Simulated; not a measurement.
# What YZn (Fm-3m) distorts into

Wanted: the energy along a soft mode of YZn (Fm-3m) and the structure at the end.

Program: an electronic-structure code. Level of theory: DFT PBEsol, scalar-relativistic, plane waves, PAW; PAW set soft_1. Results are calculated unless marked as measured.

## Step 1: Set-up

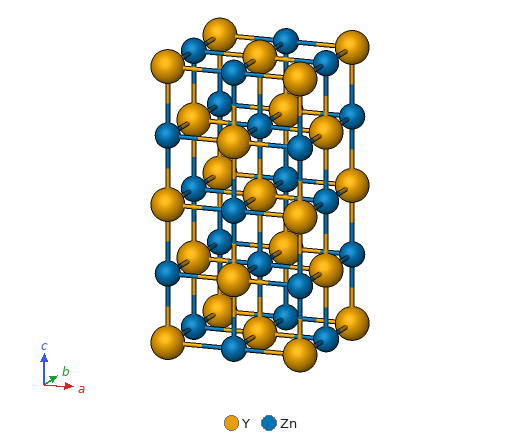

The starting structure, seen slightly off an axis (yttrium orange, zinc blue). 1×1×2 cells are drawn. This picture shows the conventional cell, with its axes. Some periodic images of atoms are drawn too.

Structure file:

```cif
data_structure
_symmetry_space_group_name_H-M 'Fm-3m'
_symmetry_Int_Tables_number 225
_cell_length_a 5.8298
_cell_length_b 5.8298
_cell_length_c 5.8298
_cell_angle_alpha 90.000
_cell_angle_beta 90.000
_cell_angle_gamma 90.000
_cell_volume 198.14
loop_
_atom_site_label
_atom_site_type_symbol
_atom_site_symmetry_multiplicity
_atom_site_Wyckoff_symbol
_atom_site_fract_x
_atom_site_fract_y
_atom_site_fract_z
_atom_site_occupancy
Y1 Y 4 a 0.00000 0.00000 0.00000 1
Zn1 Zn 4 b 0.50000 0.00000 0.00000 1
```

## Step 2: Response at finite wavevector

The cell comes from relaxations at this level that are not shown. Stability and thermal properties need the whole zone. Linear response on a 4×4×4 q mesh gives force constants as far as a supercell of that size would.

input.yaml

```yaml
crystal:
  lattice:
    - [0.0, 2.9149133251, 2.9149133251]
    - [2.9149133251, 0.0, 2.9149133251]
    - [2.9149133251, 2.9149133251, 0.0]
  atoms:
    - { symbol: "Y", position: [0.0, 0.0, 0.0] }
    - { symbol: Zn, position: [0.5, 0.5, 0.5] }
kpoints:
  mp_grid: { grid: [12, 12, 12] }
hamiltonian:
  xc: pbesol
  pseudopotentials: { kind: paw, paw: { folder: soft_1 }, xc_functional: pbe }
scf:
  occupations: { method: methfessel_paxton, width: 0.2 }
output:
  eigenvalues: true
phonons:
  method: dfpt
  qmesh: [4, 4, 4]
  temperatures: { t_max: 1000, t_step: 50 }
  qpath:
    path:
      - [[0.0, 0.0, 0.0], [0.5, 0.0, 0.5], [0.625, 0.25, 0.625]]
      - [[0.375, 0.375, 0.75], [0.0, 0.0, 0.0], [0.5, 0.5, 0.5], [0.5, 0.25, 0.75], [0.5, 0.0, 0.5]]
    npoints: 10
```

Started as:

```
$ dft run input.yaml --threads 4 --pin off --max-ram 10240MiB --backend cpu --events-out ev --progress --plain --runs-dir out
```

Numbers of over 12 decimals in the logs are rounded to 6 here.

Output:

```text
Engine: dft, aarch64-unknown-linux-gnu
Pseudopotentials: kind: paw
Pseudopotential: Y, paw, valence charge 11, recommended cutoff 420 eV (normal), soft_1/Y.paw
Pseudopotential: Zn, paw, valence charge 12, recommended cutoff 420 eV (normal), soft_1/Zn.paw
Functional definition: PBEsol
  exchange = pbesol_x
  correlation = pbesol_c
Crystal: 2 atoms, lattice volume = 49.534 Å³
Basis set: ecut = 420 eV, 941 PW (Γ), exchange–correlation on 60×60×60 points (8 copies of the dense FFT grid, shifted against one another)
Bands: 16, of which v1, the nominal top of the filled ones, is band 12 counted from 1 (11 counted from 0)
Symmetry: 48 space group operations
k-points: 72 of 1728
Non-local potential: Y, projectors of the file, l = 0: 3, l = 1: 2, l = 2: 2, l = 3: 1
Non-local potential: Zn, projectors of the file, l = 0: 2, l = 1: 2, l = 2: 3, l = 3: 1
PAW form: soft (Blöchl's): semilocal exchange-correlation on the pseudo side does not see the compensation charge
PAW frozen core: Y, regenerated for the run's functional, and the local potential with it (the file was generated under x = pbe(κ = 0.804, μ = 0.219515), c = pbe(β = 0.066725))
PAW frozen core: Zn, regenerated for the run's functional, and the local potential with it (the file was generated under x = pbe(κ = 0.804, μ = 0.219515), c = pbe(β = 0.066725))
PAW one-centre angular grid: Y, 590 points (default); XC on 64 Gauss nodes
PAW one-centre angular grid: Zn, 590 points (default); XC on 64 Gauss nodes
Initial density: superposition of atomic densities (chi_scale 0.1, normalization cell, long waves kept (reshape's long-wave potential 0.00 eV rms))
Initial wavefunctions: pseudopotential atomic-orbital guess
Functional: x = pbesol(κ = 0.804, μ = 0.123457), c = pbesol(β = 0.046)
SCF iter   1: F=—  HF=-7076.818146 eV  |F-HF|=—  |Δ(HF+E_count)|=         —  Δρ=8.80e-2  dr2=2.95e0  ethr=3.10e-3  ⟨swp⟩=4.9  Hψ=6008  notcnv=0
preconditioner: auto → Kerker (q_TF=auto, 2.401 Å⁻¹)  [metal: Δε(μ)=0.002 eV  Ē_g=11.839 eV  σ=0.200 eV  W_gap=0.01  n_scr=14 (ndim 8)  ℏωp=24.2 eV  f_vac=0.000  D(μ)=2.15/eV (n_scr^D=14)]
SCF iter   2: F=—  HF=-7076.288757 eV  |F-HF|=—  |Δ(HF+E_count)|=   5.29e-1  S|Δr|=    0.00e0  Δρ=3.35e-2  dr2=1.90e-1  ethr=3.10e-3  ⟨swp⟩=2.1  Hψ=2592  notcnv=0  defer=7
SCF iter   3: F=—  HF=-7076.125488 eV  |F-HF|=—  |Δ(HF+E_count)|=   1.63e-1  S|Δr|=    0.00e0  Δρ=1.18e-2  dr2=1.10e-1  ethr=8.25e-4  ⟨swp⟩=2.0  Hψ=2555  notcnv=0  defer=7
SCF iter   4: F=—  HF=-7076.099871 eV  |F-HF|=—  |Δ(HF+E_count)|=   2.56e-2  S|Δr|=    0.00e0  Δρ=6.13e-3  dr2=1.26e-2  ethr=4.76e-4  ⟨swp⟩=2.0  Hψ=2089  notcnv=0  defer=7
SCF iter   5: F=—  HF=-7076.103324 eV  |F-HF|=—  |Δ(HF+E_count)|=   3.45e-3  S|Δr|=    0.00e0  Δρ=2.61e-3  dr2=1.93e-3  ethr=5.47e-5  ⟨swp⟩=2.0  Hψ=1749  notcnv=0  defer=7
SCF iter   6: F=—  HF=-7076.102859 eV  |F-HF|=—  |Δ(HF+E_count)|=   4.64e-4  S|Δr|=    0.00e0  Δρ=3.87e-4  dr2=6.64e-5  ethr=8.38e-6  ⟨swp⟩=2.0  Hψ=2021  notcnv=0  defer=7
SCF iter   7: F=—  HF=-7076.102849 eV  |F-HF|=—  |Δ(HF+E_count)|=   1.01e-5  S|Δr|=    0.00e0  Δρ=1.75e-4  dr2=9.77e-6  ethr=2.89e-7  ⟨swp⟩=1.7  Hψ=1229  notcnv=0  defer=7
SCF iter   8: F=—  HF=-7076.102848 eV  |F-HF|=—  |Δ(HF+E_count)|=   1.35e-6  S|Δr|=    0.00e0  Δρ=1.99e-5  dr2=1.28e-7  ethr=4.25e-8  ⟨swp⟩=2.0  Hψ=1553  notcnv=0  defer=7
SCF iter   9: F=—  HF=-7076.102848 eV  |F-HF|=—  |Δ(HF+E_count)|=   1.71e-7  S|Δr|=    0.00e0  Δρ=8.36e-7  dr2=2.12e-10  ethr=5.56e-10  ⟨swp⟩=2.0  Hψ=1678  notcnv=0  defer=7
SCF iter  10: F=-7076.102848 eV  HF=-7076.102848 eV  |F-HF|=1.82e-12  |Δ(HF+E_count)|=  1.44e-10  S|Δr|=    0.00e0  Δρ=1.58e-7  dr2=7.09e-12  ethr=1.00e-12  ⟨swp⟩=4.5  Hψ=6015  notcnv=0
SCF 1 converged in 10 iterations: F = -7076.102848 eV  dr2 = 7.09e-12
  greatest PAW one-centre occupation: 0.992 electrons in one spin orbital (limit 2), on the Y atom at site 0 (counted from 0), in its partial waves of l = 0
phonons: the bands overlap, so this run is a metal and interpolates without the dipole-dipole term. If the crystal is really an insulator or semiconductor, its LO-TO splitting is missing
NSCF: frozen V_eff on 72 k-points
NSCF: frozen V_eff on 163 k-points
DFPT response loops at q = (0, 0, 0) (fractional): preconditioner auto → Kerker (q_TF=auto, 2.401 Å⁻¹) (partly filled bands, converged f_vac=0.000); β = 1.00, the filter's whole step (`scf.mixing.beta` (0.50) is not read by the response loops under this deck's `scf.mixing.preconditioner`; to damp them name `kerker` or `kerker_dos`, under which they read `scf.mixing.beta`, and type it under 1.00, their step now; both keys bind the ground state too); Broyden in place of MSR1
NSCF: frozen V_eff on 1872 k-points
DFPT response loops at q = (0, 0, 0.25) (fractional): mixed as the last ones told, above
NSCF: frozen V_eff on 952 k-points
DFPT response loops at q = (0, 0, -0.5) (fractional): mixed as the last ones told, above
NSCF: frozen V_eff on 1020 k-points
DFPT response loops at q = (0, 0.25, 0.25) (fractional): mixed as the last ones told, above
NSCF: frozen V_eff on 3456 k-points
DFPT response loops at q = (0, 0.25, -0.5) (fractional): mixed as the last ones told, above
NSCF: frozen V_eff on 1872 k-points
DFPT response loops at q = (0, 0.25, -0.25) (fractional): mixed as the last ones told, above
NSCF: frozen V_eff on 560 k-points
DFPT response loops at q = (0, -0.5, -0.5) (fractional): mixed as the last ones told, above
NSCF: frozen V_eff on 1020 k-points
DFPT response loops at q = (0.25, -0.5, -0.25) (fractional): mixed as the last ones told, above
SCF converged after 10 iterations
Stability not checked: this state was not tested for a lower state beside it, because cold or Methfessel-Paxton smearing, or corrected tetrahedra, fill the levels in a way that the test cannot read (fill_not_monotonic; see scf.lower_state_search)
Free energy (F): -7076.102848 eV
Harris-Foulkes:  -7076.102848 eV  (|F-HF|=1.82e-12)
Internal energy: -7076.103072 eV  (E = F + TS)
E sigma→0 (E₀):  -7076.102904 eV
Entropy (-TS):   0.000224 eV (0.112 meV/atom)
Fermi energy:    9.061016 eV
--- Per-component energies (eV) ---
  E_band       = -95.731896
  E_kinetic    = 463.362308
  E_local      = -2612.870070  (includes V_loc(G=0)·N_el)
  E_nonlocal   = 843.522066
  E_hartree    = 959.716362
  E_xc         = -254.873795
  E_vxc        = -256.023286  (∫ρ·V_xc dr)
  E_paw        = -4620.102003  (= ΣΔE_a)
  E_vpaw       = -453.155302  (= ΣTr[D̂ρ^β])
  E_aug_tail   = -0.000221  (compensation charges beyond the density's cutoff)
  E_ewald      = -1855.803849
  E_core_change = 0.946129  (= ΣΔE_core)
  E_smearing   = 0.000224  (= −TS)
  E_closure    = 0.000000  (closes the sum)
  Σ components = -7076.102848   (vs F -7076.102848, Δ=0.00e0)
--- Band table (eV; the first three rows and the last of 72) ---
  k-point 0: bands = [... 8 lower, 1.8877, 2.4518, 10.7636, 10.7636, 10.7636, 11.8484, 11.8484, 14.1806]
  k-point 1: bands = [... 8 lower, 1.8933, 2.5640, 10.5168, 10.7635, 10.7635, 11.5793, 11.5793, 13.9236]
  k-point 2: bands = [... 8 lower, 1.9086, 2.8944, 9.8596, 10.5139, 10.5139, 11.4122, 11.4122, 13.4758]
  k-point 71: bands = [... 8 lower, 2.0111, 5.2571, 8.4477, 8.4477, 9.0287, 12.9229, 12.9229, 13.2213]
--- Phonons (Γ-DFPT): 2 representative perturbations + reference (Σ response iterations 7) ---
  ASR residual: 1.303e-4 → 0.000e0 eV/Å²; symmetrization residual: 3.740e-6 eV/Å²
  ASR residual per site (eV/Å²): 2.13e-5 1.30e-4
  Γ frequencies (cm⁻¹): 0.00 0.00 0.00 155.59 155.59 155.59
--- Phonons (arbitrary-q DFPT): 8 irreducible q on the 4×4×4 mesh ---
  q = [0.0000, 0.0000, 0.0000] (star 1, of the zone-centre solve; hermiticity 2.23e-6, symmetrization 2.24e-12): -0.00 0.00 0.00 155.59 155.59 155.59
  q = [0.0000, 0.0000, 0.2500] (star 8, 2 solved perturbations on 936 of 1728 k-point pairs; hermiticity 1.64e-6, symmetrization 5.95e-13): 68.07 68.07 70.61 144.65 144.65 147.83
  q = [0.0000, 0.0000, -0.5000] (star 4, 2 solved perturbations on 476 of 1728 k-point pairs; hermiticity 8.82e-14, symmetrization 3.24e-13): 107.22 107.22 112.31 120.31 125.97 125.97
  q = [0.0000, 0.2500, 0.2500] (star 6, 4 solved perturbations in 1608 linear systems a pass and spin channel, the states on 510 of 1728 k-point pairs; hermiticity 3.00e-6, symmetrization 1.96e-13): -41.43 -41.43 105.21 133.13 159.28 159.28
  q = [0.0000, 0.2500, -0.5000] (star 24, 4 solved perturbations in 5328 linear systems a pass and spin channel, the states on 1728 of 1728 k-point pairs; hermiticity 2.77e-6, symmetrization 1.30e-13): 26.00 36.75 40.81 153.94 155.90 163.37
  q = [0.0000, 0.2500, -0.2500] (star 12, 4 solved perturbations in 2892 linear systems a pass and spin channel, the states on 936 of 1728 k-point pairs; hermiticity 1.39e-6, symmetrization 1.95e-13): -61.32 100.50 112.72 130.94 132.77 166.66
  q = [0.0000, -0.5000, -0.5000] (star 3, 4 solved perturbations in 886 linear systems a pass and spin channel, the states on 280 of 1728 k-point pairs; hermiticity 1.51e-6, symmetrization 7.36e-13): -64.07 -64.07 -62.51 167.25 167.25 175.02
  q = [0.2500, -0.5000, -0.2500] (star 6, 4 solved perturbations in 1544 linear systems a pass and spin channel, the states on 510 of 1728 k-point pairs; hermiticity 5.02e-7, symmetrization 2.81e-13): -70.46 -70.46 104.65 123.33 167.30 167.30
  sum rule: each row above includes the acoustic sum rule's correction from the zone centre's row sums; it moved no ω² by more than (0.74 cm⁻¹)²
  mesh force constants: q→R imaginary residual 7.87e-18; ASR residual 1.303e-4 → 0.000e0 eV/Å²; symmetrization residual 6.217e-15 eV/Å²
  interpolated dispersion: 62 rows × 6 modes
  density of states and harmonic sums: on the 20×20×20 q-mesh, interpolated from the force constants of a 4×4×4 supercell (no non-analytic term)
  largest difference from the sums on the solved wave vectors: F 1.08e-1 eV, S 1.40e-4 and C_V 3.29e-5 eV/K
  zero-point energy: 0.036712 eV/cell   skipped modes (ω ≤ 0): 295, of them read as no rigid motion or as one in doubt: 292 (1.117e0 modes/cell left out, lowest -70.46 cm⁻¹)   left out of the sums: 1.86e-1 of the cell's modes: C_V's classical limit lies that fraction below 3 k_B per atom; for a crystal, a wire or a layer, F and S can be off by more, and a phonons.interpolated_qmesh denser along its periods is the remedy for the sampling
```

It took 5.8 min on 4 threads of Arm Neoverse V1, shared host; peak memory 3.3 GiB; 23 min of CPU time.

This step gave:

- volume per atom: 24.77 Å³
- gap on the k-mesh: 0 eV
- sum-rule residual before enforcement: 1.30e-4 eV/Å²
- lowest frequency on the path: -70.48 cm⁻¹
- point group: m-3m
- highest frequency on the path or at a solved wavevector: 175.0 cm⁻¹
- highest optical mode at the zone centre (no LO-TO term): 155.6 cm⁻¹
- lowest optical zone-centre mode: 155.6 cm⁻¹
- lowest mode on the q mesh (acoustic modes at Γ apart): -70.46 cm⁻¹

Frequencies (cm⁻¹) solved at each irreducible wavevector; negative means imaginary. Frequencies by wavevector, by row:

```
q in reciprocal lattice units  star  mode 1  mode 2  mode 3  mode 4  mode 5  mode 6
                        0 0 0     1       0       0       0   155.6   155.6   155.6
                     0 0 0.25     8    68.1    68.1    70.6   144.7   144.7   147.8
                     0 0 -0.5     4   107.2   107.2   112.3   120.3     126     126
                  0 0.25 0.25     6   -41.4   -41.4   105.2   133.1   159.3   159.3
                  0 0.25 -0.5    24      26    36.8    40.8   153.9   155.9   163.4
                 0 0.25 -0.25    12   -61.3   100.5   112.7   130.9   132.8   166.7
                  0 -0.5 -0.5     3   -64.1   -64.1   -62.5   167.2   167.2     175
              0.25 -0.5 -0.25     6   -70.5   -70.5   104.7   123.3   167.3   167.3
```

Interpolated from a 4×4×4 q mesh. Phonon branches along the path, in cm⁻¹:

```
    point  branch 1  branch 2  branch 3  branch 4  branch 5  branch 6
        Γ         0         0         0       156       156       156
        X       -64       -64       -62       167       167       175
        U       -67        18        33       156       157       171
jump to K       -67        18        33       156       157       171
        Γ         0         0         0       156       156       156
        L       107       107       112       120       126       126
        W       -70       -70       105       123       167       167
        X       -64       -64       -62       167       167       175
```

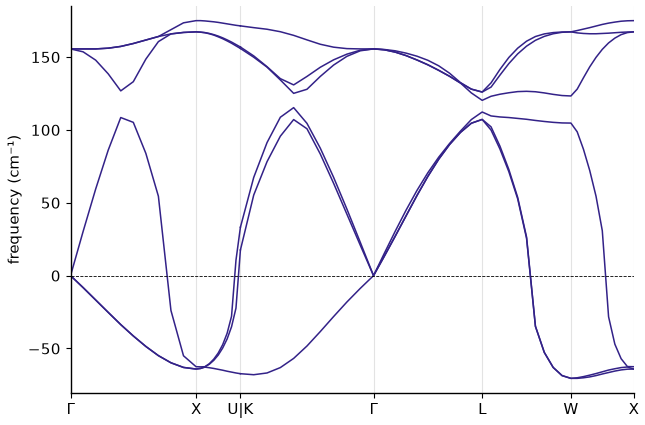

Phonon branches along the path.

Symmetry leaves 8 wavevectors to solve. The lowest mode among them, the acoustic zeros apart, lies at q = (0.25, -0.5, -0.25) and is imaginary, 70.5i cm⁻¹, so the energy falls along it.

## Step 3: The mode frozen in, largest atomic shift 0 Å

The mode followed lies at q = (0.25, -0.5, -0.25) with frequency 70.5i cm⁻¹ and is 2-fold degenerate, the softest among the wavevectors solved. At small amplitude the distorted cell has space group no. 72 by a symmetry search on the positions. The undistorted cell that holds it gives the zero of energy on the same k mesh.

System of this step: YZn. The structure is cubic, space group Fm-3m (No. 225). Conventional cell: a = 5.830 Å, b = 5.830 Å, c = 5.830 Å, α = 90.00°, β = 90.00°, γ = 90.00°. Nearest to Y lie 6 Zn at 2.91 Å. Zn has 6 Y at 2.91 Å nearest. Farther neighbours are not listed.

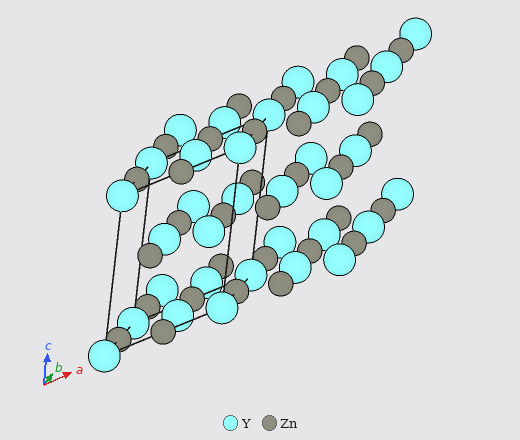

The cell of this step (yttrium light teal, zinc grey). 2×2×1 cells are drawn. Some periodic images of atoms are drawn too.

input.yaml, the sections that differ from step 2:

```yaml
crystal:
  lattice:
    - [0.0, 0.0, -5.8298266502]
    - [5.8298266502, 0.0, 0.0]
    - [2.9149133251, -5.8298266502, -2.9149133251]
  atoms:
    - { symbol: "Y", position: [0.75, 0.25, 0.5] }
    - { symbol: "Y", position: [0.25, 0.75, 0.5] }
    - { symbol: "Y", position: [0.5, 0.5, 0.0] }
    - { symbol: "Y", position: [0.0, 0.0, 0.0] }
    - { symbol: Zn, position: [0.5, 0.0, 0.0] }
    - { symbol: Zn, position: [0.0, 0.5, 0.0] }
    - { symbol: Zn, position: [0.25, 0.25, 0.5] }
    - { symbol: Zn, position: [0.75, 0.75, 0.5] }
kpoints:
  mp_grid: { grid: [8, 8, 8] }
output:
  forces: true
  stress: true
  eigenvalues: true
# hamiltonian, scf: as in step 2
# phonons: removed
```

Output:

```text
[...]
Crystal: 8 atoms, lattice volume = 198.138 Å³
Basis set: ecut = 420 eV, 3827 PW (Γ), exchange–correlation on 80×80×96 points (8 copies of the dense FFT grid, shifted against one another)
Bands: 56, of which v1, the nominal top of the filled ones, is band 46 counted from 1 (45 counted from 0)
Symmetry: 64 space group operations
[...]
k-points: 59 of 512
[...]
k-point 0: bands = [... 42 lower, 8.4476, 8.4476, 8.4476, 9.0282, 9.0282, 9.1115, 10.7637, 10.7637, ... 6 higher]
  k-point 1: bands = [... 42 lower, 8.3421, 8.6138, 8.6138, 9.1554, 9.3059, 9.3059, 10.6667, 10.7360, ... 6 higher]
  k-point 2: bands = [... 42 lower, 8.2898, 8.8244, 8.8244, 9.2852, 10.0277, 10.0277, 10.4159, 10.4423, ... 6 higher]
  k-point 58: bands = [... 42 lower, 7.0654, 7.0654, 9.0865, 9.0865, 9.0865, 9.0865, 9.3187, 9.3187, ... 6 higher]
[key lines of the parts left out:]
SCF converged after 9 iterations
Free energy (F): -28304.411257 eV
Fermi energy:    9.062408 eV
P = ⅓ Tr σ = -0.0197 GPa (-0.197 kbar)
```

Wall time 13 s (4 threads); peak memory 0.87 GiB; 49 s of CPU time.

Numbers from this step:

```yaml
pressure: -0.01967 GPa
energy_from_the_undistorted_cell: 0 meV/atom
```

The run ends at a pressure of -0.02 GPa.

## Step 4: The mode frozen in, largest atomic shift 0.45 Å

The atoms are moved along the unstable eigenvector, the largest shift by 0.45 Å, with the cell fixed.

input.yaml, the sections that differ from step 3:

```yaml
crystal:
  lattice:
    - [0.0, 0.0, -5.8298266502]
    - [5.8298266502, 0.0, 0.0]
    - [2.9149133251, -5.8298266502, -2.9149133251]
  atoms:
    - { symbol: "Y", position: [0.8195140529, 0.25, 0.5] }
    - { symbol: "Y", position: [0.1804859471, 0.75, 0.5] }
    - { symbol: "Y", position: [0.4304859471, 0.5, 0.0] }
    - { symbol: "Y", position: [0.0695140529, 0.0, 0.0] }
    - { symbol: Zn, position: [0.5771892591, 0.0, 0.0] }
    - { symbol: Zn, position: [-0.0771892591, 0.5, 0.0] }
    - { symbol: Zn, position: [0.3271892591, 0.25, 0.5] }
    - { symbol: Zn, position: [0.6728107409, 0.75, 0.5] }
# kpoints, hamiltonian, scf, output: as in step 3
```

Output:

```text
[...]
Crystal: 8 atoms, lattice volume = 198.138 Å³
Basis set: ecut = 420 eV, 3827 PW (Γ), exchange–correlation on 80×80×96 points (8 copies of the dense FFT grid, shifted against one another)
Bands: 56, of which v1, the nominal top of the filled ones, is band 46 counted from 1 (45 counted from 0)
Symmetry: 8 space group operations
[...]
k-points: 95 of 512
[...]
k-point 0: bands = [... 42 lower, 8.3980, 8.5064, 8.5871, 9.0939, 9.1530, 9.2000, 10.5866, 10.5910, ... 6 higher]
  k-point 1: bands = [... 42 lower, 8.3022, 8.4808, 8.7247, 9.1778, 9.2920, 9.4682, 10.5046, 10.6387, ... 6 higher]
  k-point 2: bands = [... 42 lower, 8.2173, 8.6535, 8.8793, 9.2507, 9.7456, 10.1499, 10.2998, 10.3817, ... 6 higher]
  k-point 94: bands = [... 42 lower, 7.3675, 7.3675, 8.8882, 8.8882, 9.3905, 9.3905, 9.4843, 9.4843, ... 6 higher]
[key lines of the parts left out:]
SCF converged after 9 iterations
Free energy (F): -28304.785399 eV
Fermi energy:    9.139711 eV
P = ⅓ Tr σ = -1.8854 GPa (-18.854 kbar)
```

Wall time 21 s (4 threads); peak memory 1.1 GiB.

This step gave:

```yaml
pressure: -1.885 GPa
energy_from_the_undistorted_cell: -46.80 meV/atom
```

The energy, extrapolated to zero smearing, is -46.80 meV/atom against the undistorted cell.

The run ends at a pressure of -1.89 GPa, with forces up to 0.33 eV/Å.

## Step 5: Energy along the mode, all amplitudes (two of the runs are shown above)

An imaginary frequency means negative curvature, so the energy should fall and then rise again as anharmonic terms take over.

This step gave:

```yaml
depth_at_the_lowest_point_sampled: 46.80 meV/atom
largest_atomic_shift_at_that_point: 0.45 Å
```

Energy from the parent against largest atomic shift:

```
largest atomic shift (Å)  energy from the parent (meV/atom)
                   0.000                                  0
                   0.040                              -1.01
                   0.080                              -3.93
                   0.140                              -11.3
                   0.220                              -24.5
                   0.320                              -40.5
                   0.450                              -46.8
                   0.600                              -15.4
```

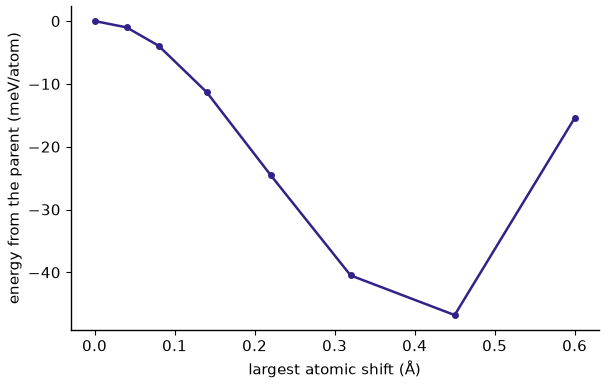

Energy from the parent against largest atomic shift.

Displacement at unit largest shift by atom:

```
atom  x (Å)  y (Å)  z (Å)  size
  Y1   0.00   0.00  -0.90  0.90
  Y2   0.00   0.00   0.90  0.90
  Y3   0.00   0.00   0.90  0.90
  Y4   0.00   0.00  -0.90  0.90
 Zn5   0.00   0.00  -1.00  1.00
 Zn6   0.00   0.00   1.00  1.00
 Zn7   0.00   0.00  -1.00  1.00
 Zn8   0.00   0.00   1.00  1.00
```

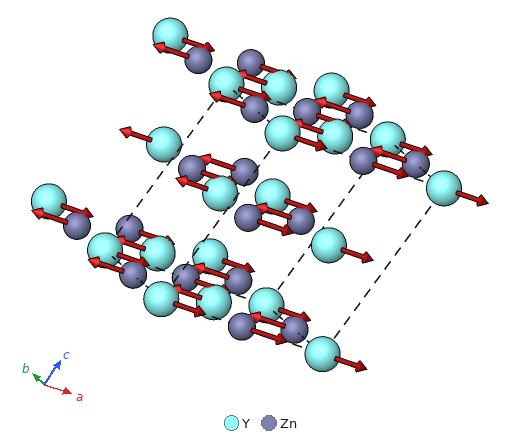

Displacement at unit largest shift as arrows, the longest 1 Å. 1×2×1 cells are drawn. Some periodic images of atoms are drawn too.

The lowest of the steps tried is at 0.45 Å, 46.8 meV/atom below the parent; the bottom of the well need not coincide with a step.

[end of part 1 of 3]

[Logs are printed without paths, hosts, clocks, repeated set-up lines and the standing remarks that a program may print on its own settings, such as how far it seeks lower states.]

[Hosts, paths, dates, database ids (printed as entryN), source tags and the programs' standing remarks are cut or masked in the printed files.]
